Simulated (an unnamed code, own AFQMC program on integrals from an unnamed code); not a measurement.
# BNH₄ (singlet): quantum Monte Carlo beside coupled cluster at scale of all distances = 2.366, 6-31G

How near does AFQMC come to the top of the ladder for BNH₄ (singlet)?

Program: unnamed code, Gaussian basis, and an in-house AFQMC program on its integrals; all values are calculated. Level of theory: 6-31G, frozen cores. These are calculated values, not measurements.

The runs, in order: PBE (unrestricted); r2SCAN (unrestricted); PBE0 (unrestricted); B3LYP (unrestricted); wB97M-V (unrestricted); B2PLYP (unrestricted); CCSD(T) on RHF; CCSDT(Q) on RHF; Phaseless AFQMC, CISD trial on RHF; Free-projection AFQMC, CISD trial on RHF; UHF; CCSD(T) on UHF; CCSDT(Q) on UHF; Phaseless AFQMC, CISD trial on UHF; Free-projection AFQMC, CISD trial on UHF.

6 further runs of the same task are left out: 6 that didn't finish.

### Step 1. The geometry

The geometry derives from a PBE0/def2-TZVP stationary point (not a proven minimum). All distances are scaled together.

6 atoms, charge 0, spin multiplicity 1.

Atoms are counted from 1 here; the program's logs count them from 0.

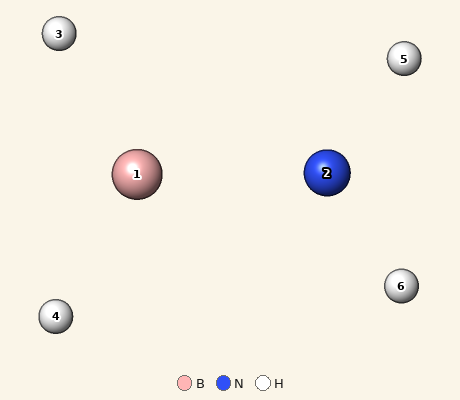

The structure; boron pink, nitrogen blue, hydrogen white; atoms are numbered from 1 in the order of the file.

Coordinates:

```
atom   x (Å)    y (Å)    z (Å)
  B1  0.0000   0.0000   1.8151
  N2  0.0000   0.0000  -1.4617
  H3  0.0000   2.4770   3.1884
  H4  0.0000  -2.4770   3.1884
  H5  0.0000   1.9906  -2.7660
  H6  0.0000  -1.9906  -2.7660
```

### Step 2. PBE (unrestricted)

in.yaml

```yaml
crystal:
  periodic: [false, false, false]
  atoms:
    - {symbol: B, position_ang: [0.000000, 0.000000, 1.815090]}
    - {symbol: N, position_ang: [0.000000, 0.000000, -1.461749]}
    - {symbol: H, position_ang: [0.000000, 2.476975, 3.188351]}
    - {symbol: H, position_ang: [0.000000, -2.476975, 3.188351]}
    - {symbol: H, position_ang: [0.000000, 1.990636, -2.766028]}
    - {symbol: H, position_ang: [0.000000, -1.990636, -2.766028]}
basis:
  gaussian: {orbitals: 6-31G}
magnetization: {spin_polarized: true, initial_magnetization: 0}
hamiltonian: {xc: {name: PBE}}
output: {orbitals: {seedname: orbitals}}
```

Started as:

```console
> dft run in.yaml --threads 1 --pin off --events-out ev --progress --plain --max-ram 1382MiB
```

Standard output:

```text
Functional definition: PBE
  name "PBE"
  cite "Perdew, Burke & Ernzerhof, Phys. Rev. Lett. 77, 3865 (1996) doi:10.1103/PhysRevLett.77.3865"
  parent pbe
  parameter kappa = 0.804
  parameter beta = 0.06672455060314922
  exchange = pbe_x(kappa = kappa, mu = beta*pi^2/3)
  correlation = pbe_c(beta = beta)
386 factors; integrals over basis functions are off by at most 2.4e-4 eV
mean field evaluation 1: about -2172.9802 eV, gradient 7.0e1 eV
mean field evaluation 2: about -1804.0116 eV, gradient 1.0e2 eV
mean field evaluation 4: about -2059.1813 eV, gradient 7.0e1 eV
mean field evaluation 8: about -2204.0785 eV, gradient 8.9e-1 eV
mean field evaluation 16: about -2204.8176 eV, gradient 2.7e-1 eV
mean field evaluation 32: about -2198.6650 eV, gradient 3.0e1 eV
mean field evaluation 64: about -2207.2693 eV, gradient 1.6e-3 eV
mean field evaluation 96: about -2207.4879 eV, gradient 1.4e-5 eV
mean field evaluation 128: about -2206.8065 eV, gradient 1.2e-2 eV
mean field evaluation 160: about -2207.8611 eV, gradient 1.9e-1 eV
mean field evaluation 192: about -2207.4207 eV, gradient 1.5e0 eV
mean field -2207.89104327 eV, -81.1384992777 hartree, gradient 2.1e-5 eV, S^2 3.171035; 16 other end points of the search recorded, 0 dependent functions left out
reference -2207.89109266 eV, -81.1385010929 hartree; 8, 8 occupied and 18, 18 virtual orbitals, 386 factors
Total energy: -2207.89109266 eV, -81.1385010929 hartree
```

It took 5.5 s on 1 thread of Intel Xeon Platinum 8488C (Sapphire Rapids), shared host.

From the report: ⟨S²⟩ of the determinant 3.171 (pure singlet: 0.00). The determinant is far from a pure spin state, so its energy mixes those of several spin states (harmless only where they are near-degenerate, as at dissociation).

### Step 3. r2SCAN (unrestricted)

Edit in.yaml of step 2 so:

```diff
@@ -12,3 +12,2 @@
 magnetization: {spin_polarized: true, initial_magnetization: 0}
-hamiltonian: {xc: {name: PBE}}
-output: {orbitals: {seedname: orbitals}}
+hamiltonian: {xc: {name: r2SCAN}}
```

Launched as before.

Standard output, shortened:

```text
Functional definition: r2SCAN
  name "r2SCAN"
  cite "Furness, Kaplan, Ning, Perdew & Sun, J. Phys. Chem. Lett. 11, 8208 (2020) doi:10.1021/acs.jpclett.0c02405"
  cite "Furness, Kaplan, Ning, Perdew & Sun, J. Phys. Chem. Lett. 11, 9248 (2020) doi:10.1021/acs.jpclett.0c03077"
  parent r2scan
[...]
386 factors; integrals over basis functions are off by at most 2.4e-4 eV
[...]
mean field -2210.08050905 eV, -81.2189606612 hartree, gradient 8.6e-6 eV, S^2 3.361337; 18 other end points of the search recorded, 0 dependent functions left out
reference -2210.08052086 eV, -81.2189610952 hartree; 8, 8 occupied and 18, 18 virtual orbitals, 386 factors
Total energy: -2210.08052086 eV, -81.2189610952 hartree
```

Run time: 13 s. Hardware: 1 thread of Intel Xeon Platinum 8488C (Sapphire Rapids), shared host.

From the report: ⟨S²⟩ of the determinant 3.361 (pure singlet: 0.00). The determinant is far from a pure spin state, so its energy mixes those of several spin states (harmless only where they are near-degenerate, as at dissociation).

### Step 4. PBE0 (unrestricted)

Edit in.yaml of step 3 so:

```diff
@@ -12,2 +12,3 @@
 magnetization: {spin_polarized: true, initial_magnetization: 0}
-hamiltonian: {xc: {name: r2SCAN}}
+hamiltonian: {xc: {name: PBE0}}
+output: {orbitals: {seedname: orbitals}}
```

Launched as before.

Standard output, shortened:

```text
Functional definition: PBE0
  name "PBE0"
  cite "Adamo & Barone, J. Chem. Phys. 110, 6158 (1999) doi:10.1063/1.478522"
  cite "Perdew, Burke & Ernzerhof, Phys. Rev. Lett. 77, 3865 (1996) doi:10.1103/PhysRevLett.77.3865"
  parent pbe
[...]
386 factors; integrals over basis functions are off by at most 2.4e-4 eV
[...]
mean field -2208.34268300 eV, -81.1550967316 hartree, gradient 1.4e-5 eV, S^2 3.506662; 12 other end points of the search recorded, 0 dependent functions left out
reference -2208.34272111 eV, -81.1550981323 hartree; 8, 8 occupied and 18, 18 virtual orbitals, 386 factors
Total energy: -2208.34272111 eV, -81.1550981323 hartree
```

Run time: 5.5 s. Hardware: 1 thread of Intel Xeon Platinum 8488C (Sapphire Rapids), shared host.

From the report: ⟨S²⟩ of the determinant 3.507 (pure singlet: 0.00). The determinant is far from a pure spin state, so its energy mixes those of several spin states (harmless only where they are near-degenerate, as at dissociation).

### Step 5. B3LYP (unrestricted)

Edit in.yaml of step 4 so:

```diff
@@ -12,3 +12,2 @@
 magnetization: {spin_polarized: true, initial_magnetization: 0}
-hamiltonian: {xc: {name: PBE0}}
-output: {orbitals: {seedname: orbitals}}
+hamiltonian: {xc: {name: B3LYP}}
```

The command is unchanged.

Standard output, shortened:

```text
Functional definition: B3LYP
  name "B3LYP"
  cite "Stephens, Devlin, Chabalowski & Frisch, J. Phys. Chem. 98, 11623 (1994) doi:10.1021/j100096a001"
  cite "Becke, Phys. Rev. A 38, 3098 (1988) doi:10.1103/PhysRevA.38.3098"
  cite "Lee, Yang & Parr, Phys. Rev. B 37, 785 (1988) doi:10.1103/PhysRevB.37.785"
  cite "Vosko, Wilk & Nusair, Can. J. Phys. 58, 1200 (1980) doi:10.1139/p80-159"
[...]
386 factors; integrals over basis functions are off by at most 2.4e-4 eV
[...]
mean field -2211.56704468 eV, -81.2735898379 hartree, gradient 1.0e-5 eV, S^2 3.332549; 12 other end points of the search recorded, 0 dependent functions left out
reference -2211.56739351 eV, -81.2736026573 hartree; 8, 8 occupied and 18, 18 virtual orbitals, 386 factors
Total energy: -2211.56739351 eV, -81.2736026573 hartree
```

Wall time 4.4 s (1 thread of Intel Xeon Platinum 8488C (Sapphire Rapids), shared host).

From the report: ⟨S²⟩ of the determinant 3.333 (pure singlet: 0.00). The determinant is far from a pure spin state, so its energy mixes those of several spin states (harmless only where they are near-degenerate, as at dissociation).

### Step 6. wB97M-V (unrestricted)

Edit in.yaml of step 5 so:

```diff
@@ -12,2 +12,3 @@
 magnetization: {spin_polarized: true, initial_magnetization: 0}
-hamiltonian: {xc: {name: B3LYP}}
+hamiltonian: {xc: {name: wB97M-V}}
+output: {orbitals: {seedname: orbitals}}
```

Launched as before.

Standard output, shortened:

```text
Functional definition: wB97M-V
  name "wB97M-V"
  cite "Mardirossian & Head-Gordon, J. Chem. Phys. 144, 214110 (2016) doi:10.1063/1.4952647"
  cite "Becke, J. Chem. Phys. 107, 8554 (1997) doi:10.1063/1.475007"
  cite "Vydrov & Van Voorhis, J. Chem. Phys. 133, 244103 (2010) doi:10.1063/1.3521275"
  # Of w^i u^j: cxij and so on, Table III.
[...]
  gx(w, u) = 1 - cx + cx01*u + cx10*w
  gss(w, u) = css00 + css04*u^4 + css10*w + css20*w^2 + css43*w^4*u^3
  gos(w, u) = cos00 + cos10*w + (cos20 + cos21*u)*w^2 + (cos60 + cos61*u)*w^6
[...]
      + integral(e_c_pw_mod_opposite_spin*gos(b97_w_opposite, b97_u_opposite)) + vv10(b, c)
386 factors; integrals over basis functions are off by at most 2.4e-4 eV
130 factors; integrals over basis functions are off by at most 2.9e-5 eV
[...]
mean field -2209.51619019 eV, -81.1982223256 hartree, gradient 4.8e-6 eV, S^2 3.487139; 11 other end points of the search recorded, 0 dependent functions left out
reference -2209.51622850 eV, -81.1982237334 hartree; 8, 8 occupied and 18, 18 virtual orbitals, 386 factors
Total energy: -2209.51622850 eV, -81.1982237334 hartree
```

Run time: 21 s. Hardware: 1 thread of Intel Xeon Platinum 8488C (Sapphire Rapids), shared host.

From the report: ⟨S²⟩ of the determinant 3.487 (pure singlet: 0.00). The determinant is far from a pure spin state, so its energy mixes those of several spin states (harmless only where they are near-degenerate, as at dissociation).

### Step 7. B2PLYP (unrestricted)

Edit in.yaml of step 6 so:

```diff
@@ -12,3 +12,3 @@
 magnetization: {spin_polarized: true, initial_magnetization: 0}
-hamiltonian: {xc: {name: wB97M-V}}
-output: {orbitals: {seedname: orbitals}}
+hamiltonian: {xc: {name: B2PLYP}}
+correlation: {electrons: outside_noble_gas}
```

Launched as before.

Standard output, shortened:

```text
Functional definition: B2PLYP
  name "B2PLYP"
  cite "Grimme, J. Chem. Phys. 124, 034108 (2006) doi:10.1063/1.2148954"
  cite "Becke, Phys. Rev. A 38, 3098 (1988) doi:10.1103/PhysRevA.38.3098"
  cite "Lee, Yang & Parr, Phys. Rev. B 37, 785 (1988) doi:10.1103/PhysRevB.37.785"
[...]
386 factors; integrals over basis functions are off by at most 2.4e-4 eV
[...]
mean field -2207.83524219 eV, -81.1364486259 hartree, gradient 8.6e-6 eV, S^2 3.650719; 14 other end points of the search recorded, 0 dependent functions left out
2 core orbitals not correlated: weight in the atoms' cores, before any rotation towards them, 1.000 or more for the frozen orbitals, at most 0.000 for the correlated occupied ones
reference -2207.83546687 eV, -81.1364568829 hartree; 6, 6 occupied and 18, 18 virtual orbitals, 386 factors
second order -2.02286335 eV of doubles, -0.00000000 eV of singles
Total energy: -2208.38163998 eV, -81.1565283743 hartree
```

Wall time 6.5 s (1 thread of Intel Xeon Platinum 8488C (Sapphire Rapids), shared host).

From the report: ⟨S²⟩ of the determinant 3.651 (pure singlet: 0.00). The determinant is far from a pure spin state, so its energy mixes those of several spin states (harmless only where they are near-degenerate, as at dissociation).

### Step 8. CCSD(T) on RHF

Edit in.yaml of step 7 so:

```diff
@@ -11,4 +11,3 @@
   gaussian: {orbitals: 6-31G}
-magnetization: {spin_polarized: true, initial_magnetization: 0}
-hamiltonian: {xc: {name: B2PLYP}}
-correlation: {electrons: outside_noble_gas}
+magnetization: {spin_polarized: false}
+correlation: {method: ccsd_t, electrons: outside_noble_gas, hamiltonian_folder: ham}
```

Same command.

Standard output, shortened:

```text
Functional definition: HF
  name "HF"
  cite "Fock, Z. Phys. 61, 126 (1930) doi:10.1007/BF01340294"
  parent pbe
[...]
386 factors; integrals over basis functions are off by at most 2.4e-4 eV
[...]
mean field -2186.71595758 eV, -80.3603292317 hartree, gradient 2.1e-6 eV, S^2 0.000000; 23 other end points of the search recorded, 0 dependent functions left out; unrestricted orbitals would lower it
[...]
determinant -2186.71595758 eV, -80.3603292317 hartree, with singles and doubles -2197.86231137 eV, -80.7699501781 hartree
determinant -2186.47948047 eV, -80.3516388581 hartree, with singles and doubles -2197.84257319 eV, -80.7692248134 hartree
determinant -2186.30846576 eV, -80.3453541835 hartree, with singles and doubles -2197.87070941 eV, -80.7702588004 hartree
determinant -2186.18617565 eV, -80.3408601048 hartree, with singles and doubles -2197.84363076 eV, -80.7692636784 hartree
[...]
determinant -2186.18617565 eV, -80.3408601048 hartree, with singles and doubles -2207.67487552 eV, -81.1305552596 hartree
determinant -2185.79506661 eV, -80.3264871129 hartree, with singles and doubles -2207.96755459 eV, -81.1413110169 hartree
unrestricted determinant -2201.42241151 eV, -80.9007814452 hartree, S^2 3.8376
2 core orbitals not correlated: weight in the atoms' cores, before any rotation towards them, 1.000 or more for the frozen orbitals, at most 0.000 for the correlated occupied ones
reference -2186.71595758 eV, -80.3603292317 hartree; 6, 6 occupied and 18, 18 virtual orbitals, 386 factors
second order -9.22635894 eV of doubles, -0.00000000 eV of singles
cycle   1  -7.86360312 eV  change    -2.3e0 eV  update   2.6e-1
[...]
cycle  62  -20.21998413 eV  change   -1.1e-5 eV  update   9.0e-7
perturbative correction -10.21237681 eV, -0.3752979255 hartree
WARN: the results are in doubt because among natural orbitals full CI differs from the method by +10.085 eV
Total energy: -2217.14831851 eV, -81.4786978683 hartree
In doubt: among natural orbitals full CI differs from the method by +10.085 eV
```

Run time: 4 s. Hardware: 1 thread of Intel Xeon Platinum 8488C (Sapphire Rapids), shared host.

From the report: correlation -30.4324 eV; T1 0.179; largest double amplitude 1.42. The program marks this result as in doubt; its last lines say why.

This run also writes the integrals to the folder ham.

### Step 9. CCSDT(Q) on RHF

Edit in.yaml of step 8 so:

```diff
@@ -12,2 +12,2 @@
 magnetization: {spin_polarized: false}
-correlation: {method: ccsd_t, electrons: outside_noble_gas, hamiltonian_folder: ham}
+correlation: {method: ccsdt_q, electrons: outside_noble_gas}
```

The command is unchanged.

Standard output, shortened:

```text
Functional definition: HF
  name "HF"
  cite "Fock, Z. Phys. 61, 126 (1930) doi:10.1007/BF01340294"
  parent pbe
[...]
584 factors; integrals over basis functions are off by at most 8.9e-8 eV
[...]
mean field -2186.71603426 eV, -80.3603320496 hartree, gradient 2.1e-6 eV, S^2 0.000000; 24 other end points of the search recorded, 0 dependent functions left out; unrestricted orbitals would lower it
[...]
determinant -2186.71603426 eV, -80.3603320496 hartree, with singles and doubles -2197.86241366 eV, -80.7699539373 hartree
determinant -2186.47955243 eV, -80.3516415028 hartree, with singles and doubles -2197.84264732 eV, -80.7692275378 hartree
determinant -2186.30853310 eV, -80.3453566583 hartree, with singles and doubles -2197.87078962 eV, -80.7702617482 hartree
determinant -2186.18624451 eV, -80.3408626357 hartree, with singles and doubles -2197.84371215 eV, -80.7692666697 hartree
[...]
determinant -2185.79515988 eV, -80.3264905406 hartree, with singles and doubles -2207.96771498 eV, -81.1413169112 hartree
[...]
unrestricted determinant -2201.42249887 eV, -80.9007846558 hartree, S^2 3.8376
2 core orbitals not correlated: weight in the atoms' cores, before any rotation towards them, 1.000 or more for the frozen orbitals, at most 0.000 for the correlated occupied ones
reference -2186.71603426 eV, -80.3603320496 hartree; 6, 6 occupied and 18, 18 virtual orbitals, 584 factors
second order -9.22650032 eV of doubles, -0.00000000 eV of singles
cycle   1  -7.86367129 eV  change    -2.3e0 eV  update   2.7e-1
[...]
cycle 143  -22.07333525 eV  change   -3.3e-7 eV  update   1.2e-7
perturbative correction 39.31717655 eV, 1.4448795880 hartree
WARN: the results are in doubt because among natural orbitals the method converges to other amplitudes
WARN: the method's energy lies above the unrestricted determinant's, so it is not that of the lowest state
Total energy: -2169.47219296 eV, -79.7266325703 hartree
In doubt: among natural orbitals the method converges to other amplitudes
```

Wall time 12 s (1 thread of Intel Xeon Platinum 8488C (Sapphire Rapids), shared host).

From the report: correlation 17.2438 eV; T1 0.194; largest double amplitude 1.48. The program marks this result as in doubt; its last lines say why.

### Step 10. Phaseless AFQMC, CISD trial on RHF

It reads the integrals that the CCSD(T) run on this determinant wrote.

Started as:

```console
> afqmc ham --method phaseless --trial cisd --walkers 70 --populations 1 --least-time 40 --time-step 0.005 --steps-per-block 50 --equilibration-blocks 40 --max-blocks 300 --target-error 0.00084 --factor-cut 1e-05 --seed 7981 --release-times 0.24,0.51,0.99,1.62,2.4 --release-step 0.03 --release-every 4 --taylor-order 6
```

Standard output:

```text
orbitals 24  electrons 6 6  factors 124 of 386
reference energy -80.36032923 Eh
Error: the cluster equations did not converge
```

Hardware: 1 thread of Intel Xeon Platinum 8488C (Sapphire Rapids), shared host.

No energy. The run doesn't count as converged. Caveats: large difference.

### Step 11. Free-projection AFQMC, CISD trial on RHF (settings varied)

It reads the integrals that the CCSD(T) run on this determinant wrote.

Started as:

```console
> afqmc ham --method free --trial cisd --walkers 20 --time-step 0.05 --max-blocks 30 --target-error 0.00168 --factor-cut 1e-06 --seed 8727 --times 0,2,5,8,12 --taylor-order 10
```

Standard output:

```text
orbitals 24  electrons 6 6  factors 139 of 386
reference energy -80.36032923 Eh
Error: the cluster equations did not converge
```

No energy. The run doesn't count as converged. Caveats: large difference.

### Step 12. UHF

Edit in.yaml of step 9 so:

```diff
@@ -11,3 +11,4 @@
   gaussian: {orbitals: 6-31G}
-magnetization: {spin_polarized: false}
-correlation: {method: ccsdt_q, electrons: outside_noble_gas}
+magnetization: {spin_polarized: true, initial_magnetization: 0}
+hamiltonian: {xc: hf}
+output: {orbitals: {seedname: orbitals}}
```

Started as:

```console
> dft run in.yaml --threads 1 --pin off --events-out ev --progress --plain --max-ram 1382MiB
```

Standard output, shortened:

```text
Functional definition: HF
  name "HF"
  cite "Fock, Z. Phys. 61, 126 (1930) doi:10.1007/BF01340294"
  parent pbe
[...]
386 factors; integrals over basis functions are off by at most 2.4e-4 eV
[...]
mean field -2201.42241151 eV, -80.9007814452 hartree, gradient 1.0e-6 eV, S^2 3.837552; 9 other end points of the search recorded, 0 dependent functions left out
reference -2201.42241151 eV, -80.9007814452 hartree; 8, 8 occupied and 18, 18 virtual orbitals, 386 factors
Total energy: -2201.42241151 eV, -80.9007814452 hartree
```

Run time: 0.66 s. Hardware: 1 thread of Intel Xeon Platinum 8488C (Sapphire Rapids), shared host.

From the report: ⟨S²⟩ of the determinant 3.838 (pure singlet: 0.00). The determinant is far from a pure spin state, so its energy mixes those of several spin states (harmless only where they are near-degenerate, as at dissociation).

### Step 13. CCSD(T) on UHF

Edit in.yaml of step 12 so:

```diff
@@ -12,3 +12,2 @@
 magnetization: {spin_polarized: true, initial_magnetization: 0}
-hamiltonian: {xc: hf}
-output: {orbitals: {seedname: orbitals}}
+correlation: {method: ccsd_t, electrons: outside_noble_gas, hamiltonian_folder: ham}
```

Same command.

Standard output, shortened:

```text
Functional definition: HF
  name "HF"
  cite "Fock, Z. Phys. 61, 126 (1930) doi:10.1007/BF01340294"
  parent pbe
[...]
386 factors; integrals over basis functions are off by at most 2.4e-4 eV
[...]
mean field -2201.42241151 eV, -80.9007814452 hartree, gradient 1.0e-6 eV, S^2 3.837552; 38 other end points of the search recorded, 0 dependent functions left out
determinant -2201.42241151 eV, -80.9007814452 hartree, with singles and doubles -2203.68740690 eV, -80.9840184907 hartree
determinant -2201.37794247 eV, -80.8991472382 hartree, with singles and doubles -2203.61141775 eV, -80.9812259407 hartree
determinant -2201.26877073 eV, -80.8951352509 hartree, with singles and doubles -2203.42761766 eV, -80.9744714120 hartree
determinant -2201.22393914 eV, -80.8934877202 hartree, with singles and doubles -2203.42493925 eV, -80.9743729823 hartree
[...]
determinant -2201.37794247 eV, -80.8991472382 hartree, with singles and doubles -2203.78848431 eV, -80.9877330170 hartree
determinant -2201.26877073 eV, -80.8951352509 hartree, with singles and doubles -2203.47424881 eV, -80.9761850754 hartree
determinant -2201.22393914 eV, -80.8934877202 hartree, with singles and doubles -2203.54943772 eV, -80.9789482166 hartree
determinant -2199.40917588 eV, -80.8267964007 hartree, with singles and doubles -2203.74602333 eV, -80.9861726047 hartree
2 core orbitals not correlated: weight in the atoms' cores, before any rotation towards them, 1.000 or more for the frozen orbitals, at most 0.000 for the correlated occupied ones
reference -2201.42241151 eV, -80.9007814452 hartree; 6, 6 occupied and 18, 18 virtual orbitals, 386 factors
second order -1.43848386 eV of doubles, -0.00000000 eV of singles
cycle   1  -2.44355390 eV  change    8.3e-7 eV  update   9.2e-6
[...]
cycle   7  -2.44347799 eV  change    5.8e-6 eV  update   2.3e-6
perturbative correction -0.07610755 eV, -0.0027969009 hartree
Total energy: -2203.94199705 eV, -80.9933745061 hartree
```

Wall time 6 s (1 thread of Intel Xeon Platinum 8488C (Sapphire Rapids), shared host).

From the report: ⟨S²⟩ of the determinant 3.838 (pure singlet: 0.00); correlation -2.5196 eV; T1 0.052; largest double amplitude 0.27. The determinant is far from a pure spin state, so its energy mixes those of several spin states (harmless only where they are near-degenerate, as at dissociation).

This run also writes the integrals to the folder ham.

(Part 1 of 2 ends here.)
